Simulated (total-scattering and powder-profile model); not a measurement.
# Thermal motion in the pair distribution function of MgCr₂O₄

MgCr₂O₄ in the orthorhombic space group Cmcm, with a = 2.851 Å, b = 9.489 Å and c = 9.679 Å. G(r) was computed for X-rays from the same positions with three strengths of thermal motion, and cut at Q = 30 Å⁻¹.

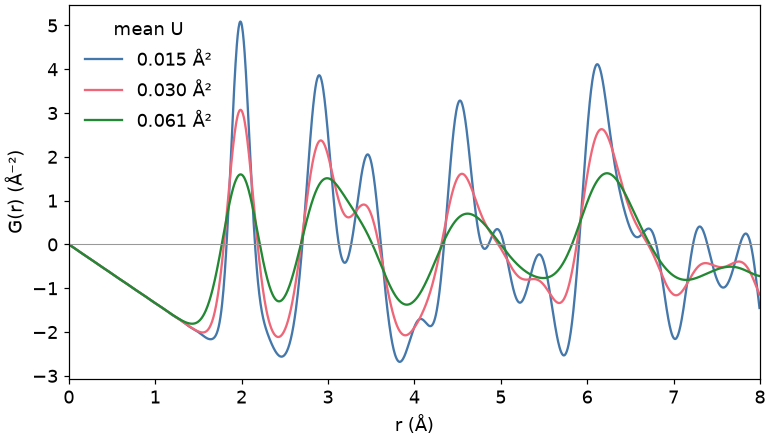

The highest peak shown, at 1.99 Å, sinks from 5.1 to 1.6 Å⁻² as the mean square displacement of the atoms (along one direction) goes from 0.015 to 0.061 Å². A pair's distance spreads by the displacements of both atoms, so its peak has the variance Uᵢ + Uⱼ; the number of pairs, and with it the area, stays. The model lets near neighbours move partly together, which keeps the first peaks sharper than the far ones.
